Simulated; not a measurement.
## Ni_Al (0) in a 64-atom cell of AlP (F-43m)

Aim: the structure, spin and electronic states of Ni_Al in AlP (F-43m) with charge 0. The model is a cell of 64 host atoms with 1 Al taken out and 1 Ni put in.

Method: plane-wave PAW DFT, HSE06; relaxation and single points of a defect supercell.

In doubt: the hybrid run may have settled on a false gap or state, so the values of those runs are not to be relied on; a hybrid run on one k-point, which bears on gaps, levels and energies.

### Step 1. The structure

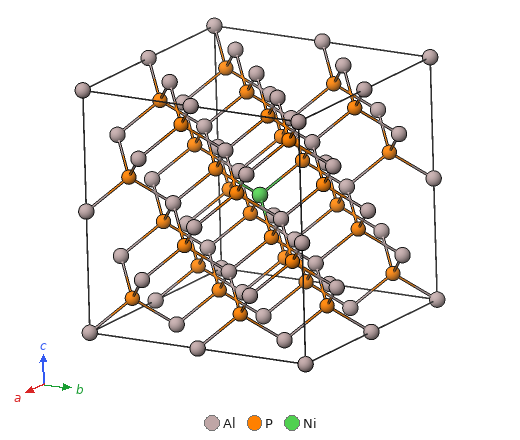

The starting structure, seen slightly off an axis (aluminium light grey, phosphorus orange, nickel green). Bonds to atoms that aren't drawn are left out. Some periodic images of atoms are drawn too.

The cell holds 64 atoms: 31 Al, 32 P and 1 Ni. Cell: a = 10.940 Å, b = 10.940 Å, c = 10.940 Å, α = 90.0°, β = 90.0°, γ = 90.0°. It derives from AlP (space group F-43m). Nearest the centre at fractional (0.500, 0.500, 0.500): Ni57 at 0.00 Å, P8 at 2.37 Å, P46 at 2.37 Å, P31 at 2.37 Å, P53 at 2.37 Å, Al34 at 3.87 Å, Al19 at 3.87 Å, Al12 at 3.87 Å.

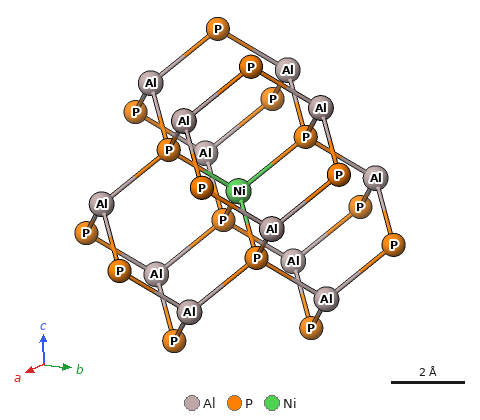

The atoms within 5 Å of the centre.

Known beforehand: the electronic dielectric constant, 8.28, and the static one, 10.40, computed on the host (DFPT, PBEsol, on the LDA cell), and a cell off the functional's own equilibrium shifts the ionic part.

The cell's shortest repeat is 10.9 Å.

Spin is on, and the cell's moment is fixed at 1 μB.

### Step 2. Relaxation, HSE06

Random displacements of about 0.05 Å break the site symmetry at the start, so that the relaxation can reach a distorted minimum if there is one. Forces are taken at the zone centre alone. The electron count is odd, so at least one spin is unpaired; this run locks the moment at 1 μB.

q0_M1.relax_smeared/input.yaml

```yaml
crystal:
  lattice:
    - [10.94, 0.0, 0.0]
    - [0.0, 0.0, -10.94]
    - [0.0, 10.94, 0.0]
  atoms:
    - { symbol: Al, position: [0.0, 0.0, 0.0] }
    - { symbol: Al, position: [0.0, 0.25, 0.25] }
    - { symbol: Al, position: [0.25, 0.0, 0.25] }
    - { symbol: Al, position: [0.25, 0.25, 0.0] }
    - { symbol: P, position: [0.125, 0.125, 0.375] }
    - { symbol: P, position: [0.125, 0.375, 0.125] }
    - { symbol: P, position: [0.375, 0.125, 0.125] }
    - { symbol: P, position: [0.375, 0.375, 0.375] }
    - { symbol: Al, position: [0.0, 0.0, 0.5] }
    - { symbol: Al, position: [0.0, 0.25, 0.75] }
    - { symbol: Al, position: [0.25, 0.0, 0.75] }
    - { symbol: Al, position: [0.25, 0.25, 0.5] }
    - { symbol: P, position: [0.125, 0.125, 0.875] }
    - { symbol: P, position: [0.125, 0.375, 0.625] }
    - { symbol: P, position: [0.375, 0.125, 0.625] }
    - { symbol: P, position: [0.375, 0.375, 0.875] }
    - { symbol: Al, position: [0.0, 0.5, 0.0] }
    - { symbol: Al, position: [0.0, 0.75, 0.25] }
    - { symbol: Al, position: [0.25, 0.5, 0.25] }
    - { symbol: Al, position: [0.25, 0.75, 0.0] }
    - { symbol: P, position: [0.125, 0.625, 0.375] }
    - { symbol: P, position: [0.125, 0.875, 0.125] }
    - { symbol: P, position: [0.375, 0.625, 0.125] }
    - { symbol: P, position: [0.375, 0.875, 0.375] }
    - { symbol: Al, position: [0.0, 0.5, 0.5] }
    - { symbol: Al, position: [0.0, 0.75, 0.75] }
    - { symbol: Al, position: [0.25, 0.5, 0.75] }
    - { symbol: Al, position: [0.25, 0.75, 0.5] }
    - { symbol: P, position: [0.125, 0.625, 0.875] }
    - { symbol: P, position: [0.125, 0.875, 0.625] }
    - { symbol: P, position: [0.375, 0.625, 0.625] }
    - { symbol: P, position: [0.375, 0.875, 0.875] }
    - { symbol: Al, position: [0.5, 0.0, 0.0] }
    - { symbol: Al, position: [0.5, 0.25, 0.25] }
    - { symbol: Al, position: [0.75, 0.0, 0.25] }
    - { symbol: Al, position: [0.75, 0.25, 0.0] }
    - { symbol: P, position: [0.625, 0.125, 0.375] }
    - { symbol: P, position: [0.625, 0.375, 0.125] }
    - { symbol: P, position: [0.875, 0.125, 0.125] }
    - { symbol: P, position: [0.875, 0.375, 0.375] }
    - { symbol: Al, position: [0.5, 0.0, 0.5] }
    - { symbol: Al, position: [0.5, 0.25, 0.75] }
    - { symbol: Al, position: [0.75, 0.0, 0.75] }
    - { symbol: Al, position: [0.75, 0.25, 0.5] }
    - { symbol: P, position: [0.625, 0.125, 0.875] }
    - { symbol: P, position: [0.625, 0.375, 0.625] }
    - { symbol: P, position: [0.875, 0.125, 0.625] }
    - { symbol: P, position: [0.875, 0.375, 0.875] }
    - { symbol: Al, position: [0.5, 0.5, 0.0] }
    - { symbol: Al, position: [0.5, 0.75, 0.25] }
    - { symbol: Al, position: [0.75, 0.5, 0.25] }
    - { symbol: Al, position: [0.75, 0.75, 0.0] }
    - { symbol: P, position: [0.625, 0.625, 0.375] }
    - { symbol: P, position: [0.625, 0.875, 0.125] }
    - { symbol: P, position: [0.875, 0.625, 0.125] }
    - { symbol: P, position: [0.875, 0.875, 0.375] }
    - { symbol: Ni, position: [0.5, 0.5, 0.5], spin: 1.0 }
    - { symbol: Al, position: [0.5, 0.75, 0.75] }
    - { symbol: Al, position: [0.75, 0.5, 0.75] }
    - { symbol: Al, position: [0.75, 0.75, 0.5] }
    - { symbol: P, position: [0.625, 0.625, 0.875] }
    - { symbol: P, position: [0.625, 0.875, 0.625] }
    - { symbol: P, position: [0.875, 0.625, 0.625] }
    - { symbol: P, position: [0.875, 0.875, 0.875] }
  host:
    repeats: [2, 2, 2]
    atoms:
      - { symbol: Al, position: [0.0, 0.0, 0.0] }
      - { symbol: Al, position: [0.0, 0.5, 0.5] }
      # ... 6 more atoms of the perfect host
basis:
  ecutwfc: 420
  xc_grid: 2
hamiltonian:
  xc: hse06
kpoints:
  mp_grid: { grid: [1, 1, 1] }
magnetization:
  spin_polarized: true
  initial_magnetization: 1
  spin_locking: { lock_magnetization: hard }
scf:
  occupations: { method: fermi_dirac, width: 0.01 }
  max_iter: 80
output:
  forces: true
  charged_corrections:
    epsilon: 8.28
    static_epsilon: 10.4
    defect_position: [0.5, 0.5, 0.5]
relax:
  f_tol: 0.01
  max_steps: 80
  random_displacement: { amplitude: 0.05, seed: 3069 }
checkpoint:
  write: "../q0_M1.relax_smeared.run"
  compress: false
  write_wavefunctions: true
  write_every: 100000
```

Run with:

```
$ dft run input.yaml --threads 4 --pin off --max-ram 11304MiB --backend cpu --events-out ev --progress --plain --runs-dir out
```

Numbers of over 12 decimals in the logs are rounded to 6 here.

Output:

```text
[... repeated set-up lines and file paths are left out, and long positions are rounded to six places ...]
exact exchange: scf.exx.singularity resolves to wigner_seitz, which cuts the screened interaction at the faces of the exchange supercell's Wigner-Seitz cell, so that each pair interacts once, at the shortest of its separations (the periodic images that this [...]
Engine: dft, aarch64-unknown-linux-gnu
Pseudopotentials: kind: paw
Pseudopotential: Al, paw, valence charge 3, recommended cutoff 420 eV (normal), Al.paw
Pseudopotential: P, paw, valence charge 5, recommended cutoff 420 eV (normal), P.paw
Pseudopotential: Ni, paw, valence charge 18, recommended cutoff 420 eV (normal), Ni.paw
Functional definition: HSE06
  parameter a = 0.25
  parameter omega = 0.11/bohr
  exchange = pbe_x - a*pbe_x_sr(omega) + a*exact_x_sr(omega)
  correlation = pbe_c
Crystal: 64 atoms, lattice volume = 1309.339 Å³
Basis set: ecut = 420 eV, 25677 PW (Γ), exchange–correlation on 150×150×150 points (8 copies of the dense FFT grid, shifted against one another)
Bands: 200, of which v1, the nominal top of the filled ones, is band 136 counted from 1 (135 counted from 0)
Symmetry: 1 space group operations
k-points: 1
Non-local potential: Al, projectors of the file, l = 0: 2, l = 1: 2, l = 2: 1
Non-local potential: P, projectors of the file, l = 0: 2, l = 1: 2, l = 2: 2
Non-local potential: Ni, projectors of the file, l = 0: 3, l = 1: 2, l = 2: 3, l = 3: 1
PAW form: soft (Blöchl's): semilocal exchange-correlation on the pseudo side does not see the compensation charge
PAW frozen core: Al, regenerated for the run's functional, and the local potential with it (the file was generated under x = pbe(κ = 0.804, μ = 0.219515), c = pbe(β = 0.066725))
PAW frozen core: P, regenerated for the run's functional, and the local potential with it (the file was generated under x = pbe(κ = 0.804, μ = 0.219515), c = pbe(β = 0.066725))
PAW frozen core: Ni, regenerated for the run's functional, and the local potential with it (the file was generated under x = pbe(κ = 0.804, μ = 0.219515), c = pbe(β = 0.066725))
PAW one-centre angular grid: Al, 110 points (default); XC on 64 Gauss nodes
PAW one-centre angular grid: P, 110 points (default); XC on 64 Gauss nodes
PAW one-centre angular grid: Ni, 590 points (default); XC on 96 Gauss nodes
Initial density: superposition of atomic densities (chi_scale 0.1, normalization cell)
Starting moments: Σ|m| = 1 μB on 1 of 64 sites
Initial wavefunctions: pseudopotential atomic-orbital guess
Functional: x = pbe(κ = 0.804, μ = 0.219515), c = pbe(β = 0.066725), warm-up for x = pbe(κ = 0.804, μ = 0.219515) + 0.25 (exact − pbe) at short range (hse, ω = 0.207870 Å⁻¹), c = pbe(β = 0.066725); [...]
iter 1 solved again at ethr=1.83e-2 eV; its pass at ethr=1.00e-1 eV (dr2=4.97e1 eV) is discarded
SCF iter   1: F=—  HF=-46729.111425 eV  |F-HF|=—  |Δ(HF+E_count)|=         —  Δρ=3.08e-2 (↑2.44e-2 ↓3.08e-2)  dr2=4.97e1  dr2_m=6.35e-1  M=1.000 μB ∫|m|=1.073 μB  β_m=0.30  ethr=1.83e-2  ⟨swp⟩=2.0  Hψ=2304  notcnv=0
preconditioner: auto → Kerker (q_TF=auto, 2.098 Å⁻¹)  [metal: Δε(μ)=0.012 eV  Ē_g=8.698 eV  σ=0.010 eV  W_gap=0.30  n_scr=202 (ndim 8)  ℏωp=16.6 eV  f_vac=0.000  D(μ)=58.30/eV (n_scr^D=484)]
spin=Collinear: Kerker preconditioning applied to the charge; magnetization (m = ρ↑ − ρ↓) channel mixes plain (no charge-response kernel on spin).
SCF iter   2: F=—  HF=-46723.913603 eV  |F-HF|=—  |Δ(HF+E_count)|=    5.20e0  Δρ=2.61e-2 (↑2.45e-2 ↓2.61e-2)  dr2=3.59e1  dr2_m=5.16e-2  M=1.000 μB ∫|m|=1.092 μB  β_m=0.38  ethr=1.83e-2  ⟨swp⟩=3.0  Hψ=810  notcnv=0
SCF iter   3: F=—  HF=-46722.838305 eV  |F-HF|=—  |Δ(HF+E_count)|=    1.08e0  Δρ=3.69e-2 (↑2.12e-2 ↓3.69e-2)  dr2=4.24e1  dr2_m=9.55e-1  M=1.000 μB ∫|m|=1.026 μB  β_m=0.18  ethr=1.32e-2  ⟨swp⟩=4.0  Hψ=843  notcnv=0
SCF iter   4: F=—  HF=-46717.946037 eV  |F-HF|=—  |Δ(HF+E_count)|=    4.89e0  Δρ=1.61e-2 (↑1.00e-2 ↓1.61e-2)  dr2=9.76e0  dr2_m=1.92e-1  M=1.000 μB ∫|m|=1.147 μB  β_m=0.32  ethr=1.32e-2  ⟨swp⟩=3.0  Hψ=807  notcnv=0
iter 5 solved again at ethr=2.15e-4 eV; its pass at ethr=3.60e-3 eV (dr2=5.83e-1 eV) is discarded
SCF iter   5: F=—  HF=-46717.304186 eV  |F-HF|=—  |Δ(HF+E_count)|=   6.42e-1  Δρ=4.61e-3 (↑4.51e-3 ↓4.61e-3)  dr2=6.59e-1  dr2_m=8.12e-2  M=1.000 μB ∫|m|=1.637 μB  β_m=0.66  ethr=2.15e-4  ⟨swp⟩=7.0  Hψ=2062  notcnv=0  defer=22
SCF iter   6: F=—  HF=-46717.459128 eV  |F-HF|=—  |Δ(HF+E_count)|=   1.55e-1  Δρ=4.18e-3 (↑2.75e-3 ↓4.18e-3)  dr2=4.30e-1  dr2_m=4.95e-2  M=1.000 μB ∫|m|=2.077 μB  β_m=0.82  ethr=2.15e-4  ⟨swp⟩=4.5  Hψ=1043  notcnv=0  defer=22
SCF iter   7: F=—  HF=-46717.605550 eV  |F-HF|=—  |Δ(HF+E_count)|=   1.46e-1  Δρ=5.64e-3 (↑4.83e-3 ↓5.64e-3)  dr2=1.31e0  dr2_m=5.50e-3  M=1.000 μB ∫|m|=2.167 μB  β_m=0.76  ethr=1.59e-4  ⟨swp⟩=4.5  Hψ=868  notcnv=0  defer=17  recentre
SCF iter   8: F=—  HF=-46717.539082 eV  |F-HF|=—  |Δ(HF+E_count)|=   6.65e-2  Δρ=1.51e-3 (↑1.42e-3 ↓1.51e-3)  dr2=8.18e-2  dr2_m=5.56e-3  M=1.000 μB ∫|m|=2.187 μB  β_m=0.74  ethr=1.59e-4  ⟨swp⟩=4.5  Hψ=846  notcnv=0  defer=13
SCF iter   9: F=—  HF=-46717.543361 eV  |F-HF|=—  |Δ(HF+E_count)|=   4.28e-3  Δρ=1.36e-3 (↑1.16e-3 ↓1.36e-3)  dr2=7.70e-2  dr2_m=1.55e-3  M=1.000 μB ∫|m|=2.197 μB  β_m=0.87  ethr=3.02e-5  ⟨swp⟩=6.5  Hψ=849  notcnv=0  defer=20
SCF iter  10: F=—  HF=-46717.544496 eV  |F-HF|=—  |Δ(HF+E_count)|=   1.14e-3  Δρ=4.73e-4 (↑3.78e-4 ↓4.73e-4)  dr2=6.82e-3  dr2_m=5.60e-4  M=1.000 μB ∫|m|=2.220 μB  β_m=0.94  ethr=2.84e-5  ⟨swp⟩=4.0  Hψ=847  notcnv=0  defer=21
SCF iter  11: F=—  HF=-46717.545482 eV  |F-HF|=—  |Δ(HF+E_count)|=   9.86e-4  Δρ=2.04e-4 (↑2.04e-4 ↓1.88e-4)  dr2=8.31e-4  dr2_m=2.65e-4  M=1.000 μB ∫|m|=2.233 μB  β_m=0.97  ethr=2.52e-6  ⟨swp⟩=6.0  Hψ=1140  notcnv=0  defer=22
SCF iter  12: F=—  HF=-46717.545579 eV  |F-HF|=—  |Δ(HF+E_count)|=   9.73e-5  Δρ=1.77e-4 (↑8.77e-5 ↓1.77e-4)  dr2=3.36e-4  dr2_m=1.47e-4  M=1.000 μB ∫|m|=2.242 μB  β_m=0.98  ethr=3.07e-7  ⟨swp⟩=5.0  Hψ=959  notcnv=0  defer=21
SCF iter  13: F=—  HF=-46717.545923 eV  |F-HF|=—  |Δ(HF+E_count)|=   3.44e-4  Δρ=1.31e-4 (↑1.31e-4 ↓1.14e-4)  dr2=5.24e-4  dr2_m=4.10e-5  M=1.000 μB ∫|m|=2.244 μB  β_m=0.91  ethr=1.24e-7  ⟨swp⟩=5.5  Hψ=948  notcnv=0  defer=17
SCF iter  14: F=—  HF=-46717.546046 eV  |F-HF|=—  |Δ(HF+E_count)|=   1.23e-4  Δρ=1.64e-4 (↑1.44e-4 ↓1.64e-4)  dr2=1.19e-3  dr2_m=7.31e-6  M=1.000 μB ∫|m|=2.244 μB  β_m=0.84  ethr=1.24e-7  ⟨swp⟩=5.0  Hψ=840  notcnv=0  defer=15
[...]
SCF 20 converged in 14 iterations: F = -46748.934565 eV  dr2 = 4.12e-10
  Residual-converged pass: ⟨swp⟩=3.5  Hψ=848  notcnv=0  max |occ|·‖R‖ = 3.0e-7 eV (tolerance 3.6e-7 eV)  dr2=4.31e-10  dr2_m=5.05e-11  dr2_onsite=6.74e-11  max |Δocc| = 3.5e-23
hybrid outer 2: dexx = +5.056e-6 eV, tail = 8.93e-8 eV, Δε = 1.01e-3 eV (about 2.94e-4 eV left of the loop's levels), ΔF = 1.25e-2 eV/Å (tail 1.75e-2)
SCF iter   1: F=—  HF=-46748.934565 eV  |F-HF|=—  |Δ(HF+E_count)|=         —  Δρ=2.59e-7 (↑1.36e-7 ↓2.59e-7)  dr2=2.15e-9  dr2_m=1.47e-10  M=1.000 μB ∫|m|=2.738 μB  β_m=0.30  ethr=3.85e-11  ⟨swp⟩=16.5  Hψ=1399  notcnv=0
SCF iter   2: F=—  HF=-46748.934565 eV  |F-HF|=—  |Δ(HF+E_count)|=   1.24e-9  Δρ=3.56e-7 (↑1.09e-7 ↓3.56e-7)  dr2=1.71e-9  dr2_m=3.25e-10  M=1.000 μB ∫|m|=2.738 μB  β_m=0.30  ethr=7.90e-12 (applied; sched 1.00e-12)  ⟨swp⟩=3.0  Hψ=673  notcnv=0
SCF iter   3: F=—  HF=-46748.934565 eV  |F-HF|=—  |Δ(HF+E_count)|=  6.40e-10  Δρ=3.35e-7 (↑1.13e-7 ↓3.35e-7)  dr2=7.62e-10  dr2_m=3.72e-10  M=1.000 μB ∫|m|=2.738 μB  β_m=0.49  ethr=8.11e-12 (applied; sched 1.00e-12)  ⟨swp⟩=5.0  Hψ=691  notcnv=0
SCF iter   4: F=—  HF=-46748.934565 eV  |F-HF|=—  |Δ(HF+E_count)|=  6.62e-10  Δρ=2.89e-7 (↑5.97e-8 ↓2.89e-7)  dr2=3.44e-10  dr2_m=3.19e-10  M=1.000 μB ∫|m|=2.738 μB  β_m=0.75  ethr=7.88e-12 (applied; sched 1.00e-12)  ⟨swp⟩=2.5  Hψ=672  notcnv=0
SCF iter   5: F=—  HF=-46748.934565 eV  |F-HF|=—  |Δ(HF+E_count)|=   1.08e-9  Δρ=2.09e-7 (↑7.31e-8 ↓2.09e-7)  dr2=1.49e-9  dr2_m=1.78e-10  M=1.000 μB ∫|m|=2.738 μB  β_m=0.81  ethr=8.23e-12 (applied; sched 1.00e-12)  ⟨swp⟩=5.0  Hψ=698  notcnv=0
SCF iter   6: F=—  HF=-46748.934565 eV  |F-HF|=—  |Δ(HF+E_count)|=   1.21e-9  Δρ=2.15e-7 (↑9.76e-8 ↓2.15e-7)  dr2=1.61e-9  dr2_m=1.12e-10  M=1.000 μB ∫|m|=2.738 μB  β_m=0.65  ethr=7.99e-12 (applied; sched 1.00e-12)  ⟨swp⟩=5.0  Hψ=686  notcnv=0
SCF iter   7: F=—  HF=-46748.934565 eV  |F-HF|=—  |Δ(HF+E_count)|=   1.08e-9  Δρ=9.30e-8 (↑5.29e-8 ↓9.30e-8)  dr2=2.80e-10  dr2_m=5.08e-11  M=1.000 μB ∫|m|=2.738 μB  β_m=0.62  ethr=8.21e-12 (applied; sched 1.00e-12)  ⟨swp⟩=5.0  Hψ=705  notcnv=0
SCF iter   8: F=—  HF=-46748.934565 eV  |F-HF|=—  |Δ(HF+E_count)|=   1.09e-9  Δρ=1.14e-7 (↑4.88e-8 ↓1.14e-7)  dr2=2.88e-10  dr2_m=5.25e-11  M=1.000 μB ∫|m|=2.738 μB  β_m=0.73  ethr=8.18e-12 (applied; sched 1.00e-12)  ⟨swp⟩=4.0  Hψ=693  notcnv=0
SCF iter   9: F=—  HF=-46748.934565 eV  |F-HF|=—  |Δ(HF+E_count)|=  4.00e-10  Δρ=7.17e-8 (↑3.39e-8 ↓7.17e-8)  dr2=1.30e-10  dr2_m=2.50e-11  M=1.000 μB ∫|m|=2.738 μB  β_m=0.79  ethr=8.16e-12 (applied; sched 1.00e-12)  ⟨swp⟩=5.0  Hψ=693  notcnv=0
SCF iter  10: F=-46748.934565 eV  HF=-46748.934565 eV  |F-HF|=1.24e-10  |Δ(HF+E_count)|=  1.02e-10  Δρ=4.07e-8 (↑4.07e-8 ↓3.14e-8)  dr2=1.28e-10  dr2_m=8.92e-12  M=1.000 μB ∫|m|=2.738 μB  ethr=8.04e-12 (applied; sched 1.00e-12)  ⟨swp⟩=5.5  Hψ=687  notcnv=0
SCF 21 converged in 10 iterations: F = -46748.934565 eV  dr2 = 1.28e-10
  Residual-converged pass: ⟨swp⟩=4.0  Hψ=876  notcnv=0  max |occ|·‖R‖ = 1.3e-7 eV (tolerance 1.4e-7 eV)  dr2=1.63e-10  dr2_m=9.86e-12  dr2_onsite=9.58e-12  max |Δocc| = 1.5e-24
hybrid outer 3: dexx = +8.569e-8 eV, tail = 2.10e-9 eV, Δε = 1.19e-4 eV (about 5.15e-5 eV left of the loop's levels), ΔF = 1.66e-3 eV/Å (tail 8.17e-4)
this state was not tested for a lower state beside it, because the functional holds exact exchange (a hybrid, or Hartree-Fock), whose exchange loop this test does not read (fock_operator); [...]
relax step   6: F+E_penalty+E_count = -46748.93456456 eV  Δ(F+E_penalty+E_count) = -3.453e-4 eV  max|allowed force component| = 5.006e-3 eV/Å  Δτ_max = 0.0056 Å  (34 SCF iters, accepted)
hybrid SCF converged: 3 outer / 34 inner (+0 warm-up), last move |dexx| = 8.57e-8 eV, tail = 2.10e-9 eV
Magnetization: 1.0000 μB (136.0000 up, 135.0000 down)
Absolute magnetization: 2.7657 μB (∫|ρ↑−ρ↓|, with the PAW one-centre terms)
Spin contamination: 1.0258 ħ² per cell (⟨S²⟩ above its minimum at these occupations)
Per-site moments (μB) at R_I (Å): [(-0.000121112, 0.976630), (0.000368763, 0.975323), (0.000364158, 0.975203), [... 61 left out ...]
Free energy (F): -46748.934565 eV
Harris-Foulkes:  -46748.934565 eV  (|F-HF|=1.24e-10)
Internal energy: -46748.934565 eV  (E = F + TS)
E sigma→0 (E₀):  -46748.934565 eV
Fermi energy:    5.079936 (↑ 5.073633, ↓ 5.639594) eV
--- Per-component energies (eV) ---
  E_band       = -650.994995
  E_kinetic    = 3265.205474
  E_local      = -9646.859634  (includes V_loc(G=0)·N_el)
  E_nonlocal   = 2030.263199
  E_hartree    = 3923.822597
  E_xc         = -2690.128203
  E_vxc        = -2415.456417  (∫ρ·V_xc dr)
  E_exx        = -472.135108  (= α·E_x^exact, valence–valence)
  E_paw        = -34501.035586  (= ΣΔE_a)
  E_vpaw       = -787.522849  (= ΣTr[D̂ρ^β])
  E_aug_tail   = 0.000544  (compensation charges beyond the density's cutoff)
  E_ewald      = -8654.040422
  E_core_change = -4.027426  (= ΣΔE_core)
  E_smearing   = -0.000000  (= −TS)
  E_closure    = 0.000000  (closes the sum)
  Σ components = -46748.934565   (vs F -46748.934565, Δ=-7.28e-12)
--- Forces (eV/Å), atoms counted from 1 ---
  atom   1  Al    -0.00157944     0.00023645    -0.00003837
  atom   2  Al    -0.00081247     0.00049140    -0.00101480
  [... 5 atoms left out ...]
  atom   8  P     -0.00449069    -0.00201760    -0.00233677
  [... 3 atoms left out ...]
  atom  12  Al    -0.00032851     0.00151080    -0.00023565
  [... 6 atoms left out ...]
  atom  19  Al    -0.00072226    -0.00239470     0.00056008
  [... 11 atoms left out ...]
  atom  31  P     -0.00384378    -0.00052378     0.00171128
  [... 2 atoms left out ...]
  atom  34  Al     0.00380118     0.00233493    -0.00285177
  [... 7 atoms left out ...]
  atom  42  Al     0.00115548    -0.00187182    -0.00069618
  [... 1 atom left out ...]
  atom  44  Al    -0.00074822     0.00035828     0.00050126
  [... 1 atom left out ...]
  atom  46  P      0.00500858     0.00280246    -0.00271324
  [... 6 atoms left out ...]
  atom  53  P      0.00211816    -0.00140894    -0.00045910
  [... 3 atoms left out ...]
  atom  57  Ni     0.00271365     0.00026889     0.00309222
  [... 7 atoms left out ...]
  max |Σ_I F_I| component: 1.84e-4 eV/Å
--- Band table (eV) ---
  k-point 0 ↑: bands = ["-105.5893", "-64.6455", "-64.6407", "-63.9700", [... 173 left out ...] "9.8934", "10.1203", "10.1206", "10.1266"]
  k-point 0 ↓: bands = ["-103.8067", "-62.6476", "-62.4295", "-62.4267", [... 173 left out ...] "9.9290", "10.1226", "10.1253", "10.1256"]
  guard bands above this table: 19 of the run's 200 bands. The solve was not asked for them (output.publish_guard_bands: true or output.eigenvalues: true publishes all)
--- Relaxed structure (6 steps of the walk, 5 accepted, 0 SCFs on fresh bases) ---
  F+E_penalty+E_count = -46748.93456456 eV   max|allowed force component| = 5.006e-3 eV/Å
  atoms:
    - { symbol: Al, position: [0.000615, 0.000830, 0.000669] }
    - { symbol: Al, position: [0.000161, 0.251139, 0.250960] }
    [... 5 atoms left out ...]
    - { symbol: P, position: [0.373194, 0.373109, 0.373135] }
    [... 3 atoms left out ...]
    - { symbol: Al, position: [0.250140, 0.250349, 0.502887] }
    [... 6 atoms left out ...]
    - { symbol: Al, position: [0.250228, 0.502987, 0.250316] }
    [... 11 atoms left out ...]
    - { symbol: P, position: [0.379778, 0.621726, 0.621491] }
    [... 2 atoms left out ...]
    - { symbol: Al, position: [0.502799, 0.250217, 0.250105] }
    [... 7 atoms left out ...]
    - { symbol: Al, position: [0.501398, 0.252881, 0.749213] }
    [... 1 atom left out ...]
    - { symbol: Al, position: [0.749031, 0.252946, 0.501507] }
    [... 1 atom left out ...]
    - { symbol: P, position: [0.621092, 0.379892, 0.621285] }
    [... 6 atoms left out ...]
    - { symbol: P, position: [0.621256, 0.621633, 0.379859] }
    [... 3 atoms left out ...]
    - { symbol: Ni, position: [0.498185, 0.498723, 0.498416] }
    [... 7 atoms left out ...]
```

It took 31 min on 4 threads of Arm Neoverse V1, shared host; peak memory 3.1 GiB; 2 h of CPU time.

[end of part 1 of 2]

[Logs are printed without paths, hosts, clocks, repeated set-up lines and the standing remarks that a program may print on its own settings, such as how far it seeks lower states.]

[Hosts, paths, dates, database ids (printed as entryN), source tags and the programs' standing remarks are cut or masked in the printed files.]

[A defect's name tells the site on which it was built; relaxed atoms can leave that site.]

[For some hosts the program warned that the k-mesh of the response run may be too coarse for force constants and the static dielectric constant; such warnings are not shown here.]
